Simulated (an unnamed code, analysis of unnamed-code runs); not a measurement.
## K2TiF6 (P-3m1): H_i (bond centre, by F), q = 0

Aim: the structure, spin and electronic states of H_i (bond centre, by F) in K2TiF6 (P-3m1) with charge 0. The model is a cell of 54 host atoms with 1 H put in.

Method: plane-wave PAW DFT, r2SCAN; relaxation and single points of a defect supercell, in the unnamed code.

### Step 1. The starting structure

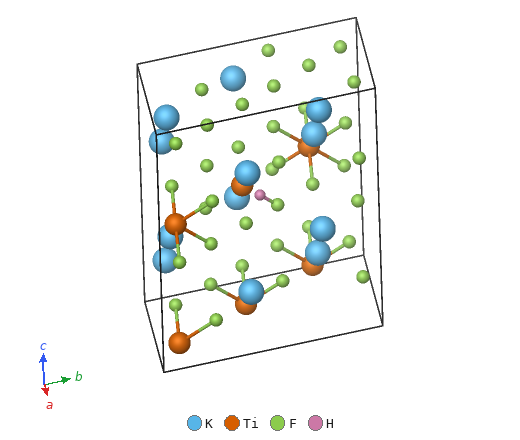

The starting structure, seen slightly off an axis (potassium blue, titanium orange, fluorine green, hydrogen pink). Bonds to atoms that aren't drawn are left out.

The cell holds 55 atoms: 12 K, 6 Ti, 36 F and 1 H. Cell: a = 9.876 Å, b = 9.876 Å, c = 9.207 Å, α = 90.0°, β = 90.0°, γ = 120.0°. It derives from K2TiF6 (space group P-3m1). Nearest the centre at fractional (0.667, 0.413, 0.443): H55 at 0.00 Å, F15 at 0.93 Å, Ti36 at 0.94 Å, F48 at 2.07 Å, F50 at 2.07 Å, F12 at 2.13 Å, F17 at 2.13 Å, F54 at 2.82 Å.

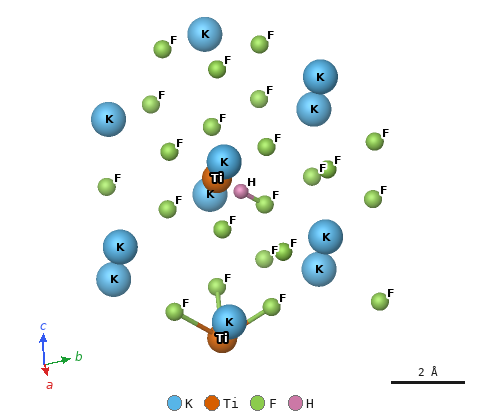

The atoms within 5 Å of the centre.

Screening for the image-charge correction: ε∞ = (2.35, 2.35, 2.30), ε0 = (9.48, 9.48, 10.72), from a response run on this crystal (DFPT, PBEsol) at that run's own cell.

The cell's shortest repeat is 9.2 Å.

Spin is on, and the cell's moment is fixed at 1 μB.

### Step 2. Relaxation, r2SCAN

Random displacements of about 0.05 Å break the site symmetry at the start, so that the relaxation can reach a distorted minimum if there is one. Forces are taken at the zone centre alone. The electron count is odd, so at least one spin is unpaired; this run locks the moment at 1 μB.

Input file q0_M1.relax_smeared/input.yaml:

```yaml
crystal:
  lattice:
    - [8.55307385, 4.93811949, 0.0]
    - [-8.55307385, 4.93811949, 0.0]
    - [0.0, 0.0, 9.20712616]
  atoms:
    - { symbol: K, position: [0.0, 0.66666667, 0.35015226] }
    - { symbol: K, position: [0.33333333, 0.33333333, 0.35015226] }
    - { symbol: K, position: [0.66666667, 0.0, 0.35015226] }
    - { symbol: K, position: [0.0, 0.33333333, 0.14984774] }
    - { symbol: K, position: [0.33333333, 0.0, 0.14984774] }
    - { symbol: K, position: [0.66666667, 0.66666667, 0.14984774] }
    - { symbol: Ti, position: [0.0, 0.0, 0.0] }
    - { symbol: Ti, position: [0.33333333, 0.66666667, 0.0] }
    - { symbol: Ti, position: [0.66666667, 0.33333333, 0.0] }
    - { symbol: F, position: [0.15764019, 0.0, 0.38670694] }
    - { symbol: F, position: [0.49097353, 0.66666667, 0.38670694] }
    - { symbol: F, position: [0.82430686, 0.33333333, 0.38670694] }
    - { symbol: F, position: [0.0, 0.15764019, 0.38670694] }
    - { symbol: F, position: [0.33333333, 0.82430686, 0.38670694] }
    - { symbol: F, position: [0.66666667, 0.49097353, 0.38670694] }
    - { symbol: F, position: [0.17569314, 0.50902647, 0.38670694] }
    - { symbol: F, position: [0.50902647, 0.17569314, 0.38670694] }
    - { symbol: F, position: [0.84235981, 0.84235981, 0.38670694] }
    - { symbol: F, position: [0.15764019, 0.15764019, 0.11329306] }
    - { symbol: F, position: [0.49097353, 0.82430686, 0.11329306] }
    - { symbol: F, position: [0.82430686, 0.49097353, 0.11329306] }
    - { symbol: F, position: [0.17569314, 0.66666667, 0.11329306] }
    - { symbol: F, position: [0.50902647, 0.33333333, 0.11329306] }
    - { symbol: F, position: [0.84235981, 0.0, 0.11329306] }
    - { symbol: F, position: [0.0, 0.84235981, 0.11329306] }
    - { symbol: F, position: [0.33333333, 0.50902647, 0.11329306] }
    - { symbol: F, position: [0.66666667, 0.17569314, 0.11329306] }
    - { symbol: K, position: [0.0, 0.66666667, 0.85015226] }
    - { symbol: K, position: [0.33333333, 0.33333333, 0.85015226] }
    - { symbol: K, position: [0.66666667, 0.0, 0.85015226] }
    - { symbol: K, position: [0.0, 0.33333333, 0.64984774] }
    - { symbol: K, position: [0.33333333, 0.0, 0.64984774] }
    - { symbol: K, position: [0.66666667, 0.66666667, 0.64984774] }
    - { symbol: Ti, position: [0.0, 0.0, 0.5] }
    - { symbol: Ti, position: [0.33333333, 0.66666667, 0.5] }
    - { symbol: Ti, position: [0.66666667, 0.33333333, 0.5] }
    - { symbol: F, position: [0.15764019, 0.0, 0.88670694] }
    - { symbol: F, position: [0.49097353, 0.66666667, 0.88670694] }
    - { symbol: F, position: [0.82430686, 0.33333333, 0.88670694] }
    - { symbol: F, position: [0.0, 0.15764019, 0.88670694] }
    - { symbol: F, position: [0.33333333, 0.82430686, 0.88670694] }
    - { symbol: F, position: [0.66666667, 0.49097353, 0.88670694] }
    - { symbol: F, position: [0.17569314, 0.50902647, 0.88670694] }
    - { symbol: F, position: [0.50902647, 0.17569314, 0.88670694] }
    - { symbol: F, position: [0.84235981, 0.84235981, 0.88670694] }
    - { symbol: F, position: [0.15764019, 0.15764019, 0.61329306] }
    - { symbol: F, position: [0.49097353, 0.82430686, 0.61329306] }
    - { symbol: F, position: [0.82430686, 0.49097353, 0.61329306] }
    - { symbol: F, position: [0.17569314, 0.66666667, 0.61329306] }
    - { symbol: F, position: [0.50902647, 0.33333333, 0.61329306] }
    - { symbol: F, position: [0.84235981, 0.0, 0.61329306] }
    - { symbol: F, position: [0.0, 0.84235981, 0.61329306] }
    - { symbol: F, position: [0.33333333, 0.50902647, 0.61329306] }
    - { symbol: F, position: [0.66666667, 0.17569314, 0.61329306] }
    - { symbol: H, position: [0.666667, 0.412543, 0.443075] }
  host:
    repeats: [1, 1, 2]
    atoms:
      - { symbol: K, position: [0.0, 0.66666667, 0.70030452] }
      - { symbol: K, position: [0.33333333, 0.33333333, 0.70030452] }
      # ... 25 more atoms of the perfect host
basis:
  ecutwfc: 500
  xc_grid: 2
hamiltonian:
  xc: r2scan
  pseudopotentials: { kind: paw, paw: { folder: soft_1 } }
kpoints:
  mp_grid: { grid: [1, 1, 1] }
magnetization:
  spin_polarized: true
  initial_magnetization: 1
  spin_locking: { lock_magnetization: hard }
scf:
  occupations: { method: fermi_dirac, width: 0.01 }
  max_iter: 60
output:
  forces: true
  charged_corrections:
    epsilon: [2.35, 2.35, 2.3]
    static_epsilon: [9.48, 9.48, 10.72]
    defect_position: [0.666667, 0.412543, 0.443075]
relax:
  f_tol: 0.01
  max_steps: 80
  random_displacement: { amplitude: 0.05, seed: 5801 }
checkpoint:
  write: "../q0_M1.relax_smeared.run"
  compress: false
  write_wavefunctions: true
  write_every: 100000
```

The run is started by

```sh
dft run input.yaml --threads 4 --pin off --max-ram 11304MiB --backend cpu --events-out ev --progress --plain --runs-dir out
```

Numbers of over 12 decimals in the logs are rounded to 6 here.

The log of the run:

```text
[... repeated set-up lines and file paths are left out, and long positions are rounded to six places ...]
Warning: This run holds its total moment fixed (magnetization.spin_locking.lock_magnetization: hard) and mixes its density by anderson or broyden (scf.mixing.algorithm, typed or taken by auto). [...]
Engine: dft, aarch64-unknown-linux-gnu
Pseudopotentials: kind: paw
Pseudopotential: K, paw, valence charge 9, recommended cutoff 500 eV (meta_gga), soft_1/K.paw
Pseudopotential: Ti, paw, valence charge 12, recommended cutoff 500 eV (meta_gga), soft_1/Ti.paw
Pseudopotential: F, paw, valence charge 7, recommended cutoff 500 eV (meta_gga), soft_1/F.paw
Pseudopotential: H, paw, valence charge 1, recommended cutoff 500 eV (meta_gga), soft_1/H.paw
Functional definition: r2SCAN
  parameter k0 = 0.174
  parameter k1 = 0.065
  parameter a1 = 4.9479
  exchange = r2scan_x(k0 = k0, k1 = k1, a1 = a1)
  correlation = r2scan_c
Crystal: 55 atoms, lattice volume = 777.746 Å³
Basis set: ecut = 500 eV, 19761 PW (Γ), exchange–correlation on 150×150×144 points (8 copies of the dense FFT grid, shifted against one another)
Bands: 272, of which v1, the nominal top of the filled ones, is band 217 counted from 1 (216 counted from 0)
Symmetry: 1 space group operations
k-points: 1
Non-local potential: K, projectors of the file, l = 0: 3, l = 1: 2, l = 2: 2
Non-local potential: Ti, projectors of the file, l = 0: 3, l = 1: 2, l = 2: 3, l = 3: 1
Non-local potential: F, projectors of the file, l = 0: 2, l = 1: 2, l = 2: 1
Non-local potential: H, projectors of the file, l = 0: 2, l = 1: 1
PAW form: soft (Blöchl's): semilocal exchange-correlation on the pseudo side does not see the compensation charge
PAW frozen core: K, regenerated for the run's functional (the file was generated under x = pbe(κ = 0.804, μ = 0.219515), c = pbe(β = 0.066725))
PAW frozen core: Ti, regenerated for the run's functional (the file was generated under x = pbe(κ = 0.804, μ = 0.219515), c = pbe(β = 0.066725))
PAW frozen core: F, regenerated for the run's functional (the file was generated under x = pbe(κ = 0.804, μ = 0.219515), c = pbe(β = 0.066725))
PAW one-centre angular grid: K, 302 points (default); XC on 160 Gauss nodes
PAW one-centre angular grid: Ti, 590 points (default); XC on 160 Gauss nodes
PAW one-centre angular grid: F, 302 points (default); XC on 160 Gauss nodes
PAW one-centre angular grid: H, 302 points (default); XC on 160 Gauss nodes
Initial density: superposition of atomic densities (chi_scale 0.1, normalization cell, long waves kept (reshape's long-wave potential 0.04 eV rms))
Starting moments: Σ|m| = 1 μB on 55 of 55 sites
Initial wavefunctions: pseudopotential atomic-orbital guess
Functional: x = r2scan, c = r2scan; τ floored in thin density (d = 2e-4 eV/Å³)
SCF iter   1: F=—  HF=-62782.756678 eV  |F-HF|=—  |Δ(HF+E_count)|=         —  Δρ=5.99e-2 (↑5.99e-2 ↓5.57e-2)  dr2=9.89e1  dr2_τ=6.65e-1  dr2_m=3.96e-1  M=1.000 μB ∫|m|=1.065 μB  β_m=1.00  ethr=3.10e-3  ⟨swp⟩=6.0  Hψ=2340  notcnv=0  defer=48
preconditioner: auto → Kerker (q_TF=auto, 2.475 Å⁻¹)  [metal: Δε(μ)=0.010 eV  Ē_g=11.386 eV  σ=0.010 eV  W_gap=0.26  n_scr=198 (ndim 8)  ℏωp=22.6 eV  f_vac=0.000  D(μ)=47.23/eV (n_scr^D=464)]
spin=Collinear: Kerker preconditioning applied to the charge; magnetization (m = ρ↑ − ρ↓) channel mixes plain (no charge-response kernel on spin).
SCF iter   2: F=—  HF=-62765.101504 eV  |F-HF|=—  |Δ(HF+E_count)|=    1.77e1  Δρ=3.14e-2 (↑3.14e-2 ↓2.98e-2)  dr2=3.81e1  dr2_τ=3.17e-1  dr2_m=9.11e-2  M=1.000 μB ∫|m|=1.151 μB  β_m=1.00  ethr=3.10e-3  ⟨swp⟩=3.5  Hψ=1084  notcnv=0  defer=89  κ⁻¹=1.0e0(r=1)
SCF iter   3: F=—  HF=-62766.247047 eV  |F-HF|=—  |Δ(HF+E_count)|=    1.15e0  Δρ=1.47e-2 (↑1.38e-2 ↓1.47e-2)  dr2=9.58e0  dr2_τ=4.26e-2  dr2_m=3.59e-2  M=1.000 μB ∫|m|=1.184 μB  β_m=1.00  ethr=3.10e-3  ⟨swp⟩=3.5  Hψ=1050  notcnv=0  defer=89  κ⁻¹=4.4e-2(r=2)
SCF iter   4: F=—  HF=-62772.351343 eV  |F-HF|=—  |Δ(HF+E_count)|=    6.10e0  Δρ=8.63e-3 (↑8.63e-3 ↓8.35e-3)  dr2=3.80e0  dr2_τ=2.06e-2  dr2_m=9.23e-3  M=1.000 μB ∫|m|=1.094 μB  β_m=1.00  ethr=2.21e-3  ⟨swp⟩=2.5  Hψ=1093  notcnv=0  defer=79  κ⁻¹=2.1e-2(r=3)
SCF iter   5: F=—  HF=-62774.173264 eV  |F-HF|=—  |Δ(HF+E_count)|=    1.82e0  Δρ=4.78e-3 (↑4.73e-3 ↓4.78e-3)  dr2=9.08e-1  dr2_τ=1.05e-2  dr2_m=6.15e-3  M=1.000 μB ∫|m|=1.081 μB  β_m=1.00  ethr=8.77e-4  ⟨swp⟩=3.0  Hψ=1031  notcnv=0  defer=80  κ⁻¹=3.1e-3(r=4)
SCF iter   6: F=—  HF=-62774.009661 eV  |F-HF|=—  |Δ(HF+E_count)|=   1.64e-1  Δρ=2.68e-3 (↑2.68e-3 ↓2.60e-3)  dr2=1.81e-1  dr2_τ=3.75e-3  dr2_m=3.21e-3  M=1.000 μB ∫|m|=1.090 μB  β_m=1.00  ethr=2.10e-4  ⟨swp⟩=2.5  Hψ=1037  notcnv=0  defer=83  κ⁻¹=8.9e-4(r=5)
SCF iter   7: F=—  HF=-62774.028833 eV  |F-HF|=—  |Δ(HF+E_count)|=         —  Δρ=1.19e-3 (↑1.19e-3 ↓1.17e-3)  dr2=3.54e-2  dr2_τ=7.08e-4  dr2_m=2.81e-4  M=1.000 μB ∫|m|=1.085 μB  β_m=1.00  ethr=4.19e-5  ⟨swp⟩=3.0  Hψ=937  notcnv=0  defer=82  κ⁻¹=8.9e-4(r=5)
SCF iter   8: F=—  HF=-62774.051442 eV  |F-HF|=—  |Δ(HF+E_count)|=   2.26e-2  Δρ=8.54e-4 (↑8.51e-4 ↓8.54e-4)  dr2=2.07e-2  dr2_τ=3.78e-4  dr2_m=4.74e-6  M=1.000 μB ∫|m|=1.083 μB  β_m=1.00  ethr=8.17e-6  ⟨swp⟩=2.0  Hψ=785  notcnv=0  defer=82  κ⁻¹=5.1e-5(r=6)
[...]
relax step  13: F+E_penalty+E_count = -62788.07207029 eV  Δ(F+E_penalty+E_count) = -5.246e-2 eV  max|allowed force component| = 2.523e-1 eV/Å  Δτ_max = 0.1481 Å  (17 SCF iters, dr2 threshold 1.00e-4 eV, accepted)
relax step  14: F+E_penalty+E_count = -62788.04632490 eV  Δ(F+E_penalty+E_count) = +2.575e-2 eV  max|allowed force component| = 1.501e-1 eV/Å  Δτ_max = 0.2000 Å  (22 SCF iters, dr2 threshold 6.77e-6 eV, rejected (line search))
relax step  15: F+E_penalty+E_count = -62788.09281174 eV  Δ(F+E_penalty+E_count) = -2.074e-2 eV  max|allowed force component| = 1.539e-1 eV/Å  Δτ_max = 0.0750 Å  (23 SCF iters, accepted)
relax step  16: F+E_penalty+E_count = -62788.09967456 eV  Δ(F+E_penalty+E_count) = -6.863e-3 eV  max|allowed force component| = 3.859e-2 eV/Å  Δτ_max = 0.0343 Å  (18 SCF iters, dr2 threshold 2.52e-6 eV, accepted)
relax step  17: F+E_penalty+E_count = -62788.10046766 eV  Δ(F+E_penalty+E_count) = -7.931e-4 eV  max|allowed force component| = 3.650e-2 eV/Å  Δτ_max = 0.0187 Å  (23 SCF iters, accepted)
[...]
relax step  18: F+E_penalty+E_count = -62788.10104078 eV  Δ(F+E_penalty+E_count) = -5.731e-4 eV  max|allowed force component| = 9.607e-3 eV/Å  Δτ_max = 0.0091 Å  (18 SCF iters, accepted)
NSCF: frozen V_eff on 1 k-points
the band table was solved once a step of the walk had ended and its energy, with any forces and stress, was formed, with the checks that follow a solve (2091 applications of the Hamiltonian). They found nothing against the state; [...]
iter 1 solved again at ethr=1.00e-12 eV; its pass at ethr=3.10e-3 eV (dr2=2.96e-10 eV) is discarded
SCF iter   1: F=—  HF=-62788.101041 eV  |F-HF|=—  |Δ(HF+E_count)|=         —  Δρ=1.64e-7 (↑1.64e-7 ↓1.28e-7)  dr2=2.78e-10  dr2_τ=7.02e-12  dr2_m=6.98e-12  M=1.000 μB ∫|m|=1.098 μB  β_m=1.00  ethr=1.00e-12  ⟨swp⟩=2.0  Hψ=1914  notcnv=0
SCF iter   2: F=-62788.101041 eV  HF=-62788.101041 eV  |F-HF|=5.82e-11  |Δ(HF+E_count)|=  1.31e-10  Δρ=1.90e-7 (↑1.90e-7 ↓1.09e-7)  dr2=4.01e-10  dr2_τ=6.74e-12  dr2_m=1.94e-11  M=1.000 μB ∫|m|=1.098 μB  ethr=1.00e-12  ⟨swp⟩=1.0  Hψ=1096  notcnv=0
SCF 19 converged in 2 iterations: F = -62788.101041 eV  dr2 = 4.01e-10
NSCF: frozen V_eff on 1 k-points
the band table was solved once a step of the walk had ended and its energy, with any forces and stress, was formed, with the checks that follow a solve (1666 applications of the Hamiltonian). They found nothing against the state; [...]
SCF converged after 2 iterations
Stability not checked: this state was not tested for a lower state beside it, because the mixer in use, unlike msr1, does not test its closes by its own steps (another_mixer; see scf.mixing.algorithm and scf.lower_state_search)
Magnetization: 1.0000 μB (217.0000 up, 216.0000 down)
Absolute magnetization: 1.0927 μB (∫|ρ↑−ρ↓|, with the PAW one-centre terms)
Spin contamination: 0.0048 ħ² per cell (⟨S²⟩ above its minimum at these occupations)
Per-site moments (μB) at R_I (Å): [(2.030912069174545e-5, 1.134692), (2.519076772302093e-5, 1.112682), (1.4729129420117903e-5, 1.139640), [... 52 left out ...]
Free energy (F): -62788.101041 eV
Harris-Foulkes:  -62788.101041 eV  (|F-HF|=5.82e-11)
Internal energy: -62788.097824 eV  (E = F + TS)
E sigma→0 (E₀):  -62788.099432 eV
Entropy (-TS):   -0.003217 eV (-0.058 meV/atom)
Fermi energy:    6.603382 (↑ 6.603384, ↓ 3.989738) eV
--- Per-component energies (eV) ---
  E_band       = -4385.048084
  E_kinetic    = 11912.744181
  E_local      = -36594.378760  (includes V_loc(G=0)·N_el)
  E_nonlocal   = 3602.074702
  E_hartree    = 13790.960224
  E_xc         = -5061.611507
  E_vxc        = -7288.272639  (∫ρ·V_xc dr)
  E_paw        = -23209.146935  (= ΣΔE_a)
  E_vpaw       = -4099.015452  (= ΣTr[D̂ρ^β])
  E_aug_tail   = 0.010115  (compensation charges beyond the density's cutoff)
  E_vtau       = 499.869307  (kinetic-family band-sum trace: ∫τ·v_τ [+ j·A + Jᵃ·Aᵃ] dr)
  E_ewald      = -27223.744782
  E_core_change = -5.005063  (= ΣΔE_core)
  E_smearing   = -0.003217  (= −TS)
  E_closure    = 0.000000  (closes the sum)
  Σ components = -62788.101041   (vs F -62788.101041, Δ=0.00e0)
--- Forces (eV/Å), atoms counted from 1 ---
  atom   1  K     -0.00050845     0.00017316    -0.00033774
  atom   2  K     -0.00028037    -0.00040290     0.00040007
  [... 9 atoms left out ...]
  atom  12  F      0.00825680     0.00262241    -0.00189200
  [... 2 atoms left out ...]
  atom  15  F     -0.00563342    -0.00058096     0.00072391
  [... 1 atom left out ...]
  atom  17  F     -0.00297999     0.00963494     0.00405692
  [... 18 atoms left out ...]
  atom  36  Ti     0.00013132     0.00555869     0.00397389
  [... 11 atoms left out ...]
  atom  48  F     -0.00101153    -0.00882051    -0.00716021
  [... 1 atom left out ...]
  atom  50  F     -0.00203881    -0.00335777     0.00367994
  [... 3 atoms left out ...]
  atom  54  F      0.00056707    -0.00418352     0.00154956
  atom  55  H      0.00359544     0.00146745    -0.00597989
  max |Σ_I F_I| component: 4.99e-3 eV/Å
--- Band table (eV) ---
  k-point 0 ↑: bands = ["-56.0990", "-56.0960", "-56.0822", "-56.0786", [... 264 left out ...] "13.6474", "13.6878", "13.8151", "13.9285"]
  k-point 0 ↓: bands = ["-56.0799", "-56.0758", "-56.0626", "-56.0570", [... 264 left out ...] "13.6522", "13.6897", "13.8199", "13.9306"]
--- Relaxed structure (18 steps of the walk, 17 accepted, 0 SCFs on fresh bases) ---
  F+E_penalty+E_count = -62788.10104078 eV   max|allowed force component| = 9.607e-3 eV/Å
  atoms:
    - { symbol: K, position: [0.001534, 0.663866, 0.352416] }
    - { symbol: K, position: [0.314884, 0.326392, 0.366818] }
    [... 9 atoms left out ...]
    - { symbol: F, position: [0.825136, 0.325882, 0.394892] }
    [... 2 atoms left out ...]
    - { symbol: F, position: [0.653222, 0.471325, 0.356470] }
    [... 1 atom left out ...]
    - { symbol: F, position: [0.502878, 0.161460, 0.394773] }
    [... 18 atoms left out ...]
    - { symbol: Ti, position: [0.664161, 0.321160, 0.509510] }
    [... 11 atoms left out ...]
    - { symbol: F, position: [0.821764, 0.502503, 0.603608] }
    [... 1 atom left out ...]
    - { symbol: F, position: [0.504981, 0.338354, 0.607295] }
    [... 3 atoms left out ...]
    - { symbol: F, position: [0.664497, 0.169807, 0.630223] }
    - { symbol: H, position: [0.596254, 0.404292, 0.252910] }
```

Run time: 13 min. Hardware: 4 threads of Arm Neoverse V1, shared host; peak memory 2 GiB.

The steps of the relaxation:

```tsv
step	energy less that of the first step (eV)	largest force component (eV/Å)
1	0.0000	30.9292
2	-6.8201	13.1985
3	-10.2586	6.2453
4	-12.1342	1.7489
5	-12.5378	1.6720
6	-12.7512	1.5294
7	-12.9610	1.1266
8	-13.1514	1.2790
9	-13.3665	1.3083
10	-13.5876	0.9368
11	-13.7866	0.5683
12	-13.9417	0.7739
13	-13.9942	0.2523
14	-13.9684	0.1501
15	-14.0149	0.1539
16	-14.0218	0.0386
17	-14.0226	0.0365
18	-14.0231	0.0096
```

Relaxation step 14 was tried and not accepted.

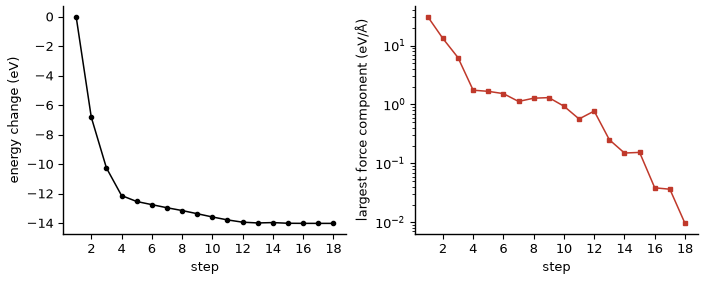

Energy and largest force along the relaxation.

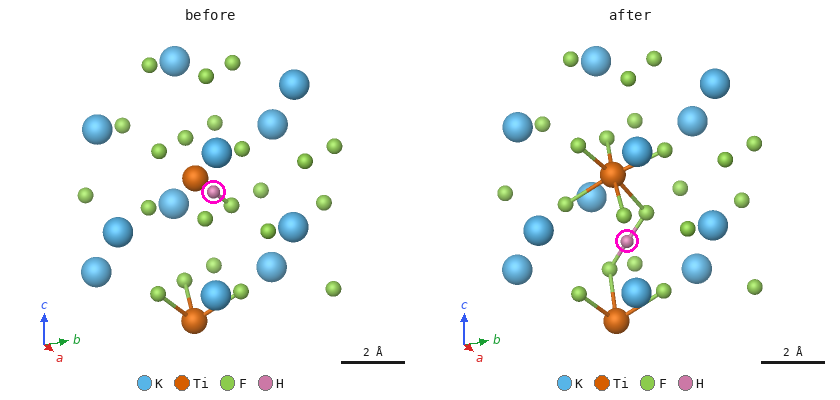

Before and after: the atoms that start within 5 Å of the centre. H55, which moves most, is ringed if it is among them.

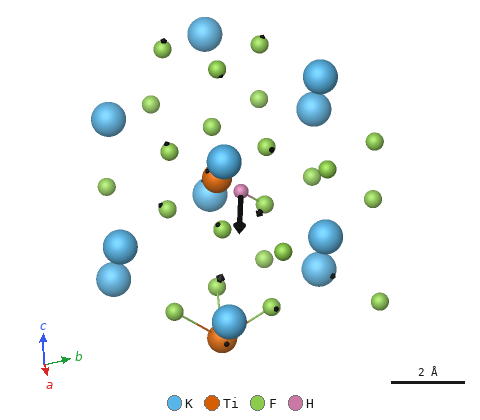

Displacements in the relaxation from the typed sites near the centre, scaled, the mean shift taken out; the longest in the cell stands for 1.86 Å.

The atoms that moved most (Å, from the sites as typed, ahead of the random displacement, the mean shift of all atoms taken out):

```tsv
atom	dx	dy	dz	length
H55	-0.533	-0.387	-1.744	1.864
F23	0.052	0.170	0.337	0.381
F15	0.051	-0.162	-0.271	0.320
K2	-0.100	-0.124	0.161	0.226
F44	-0.132	-0.026	0.155	0.205
K6	-0.096	0.137	-0.102	0.196
F54	0.030	-0.039	0.163	0.170
F48	-0.122	0.046	-0.082	0.154
```

The largest force component ends at 0.0096 eV/Å, within the tolerance of 0.01 eV/Å. The energy fell by 14.02 eV, counted from the randomly displaced start.

Neighbours of H55 at the end:

```tsv
atom	distance (Å)
F15	1.136
F23	1.138
F21	2.453
F17	2.469
Ti36	2.694
Ti9	2.695
K2	2.697
K6	2.702
```

Among the atoms that came to bonding distance: F23–H55 1.14 Å (from 3.32).

(Part 1 of 2 ends here.)

[Logs are printed without paths, hosts, clocks, repeated set-up lines and the standing remarks that a program may print on its own settings, such as how far it seeks lower states.]

[Hosts, paths, dates, database ids (printed as entryN), source tags and the programs' standing remarks are cut or masked in the printed files.]

[A defect's name tells the site on which it was built; relaxed atoms can leave that site.]

[For some hosts the program warned that the k-mesh of the response run may be too coarse for force constants and the static dielectric constant; such warnings are not shown here.]
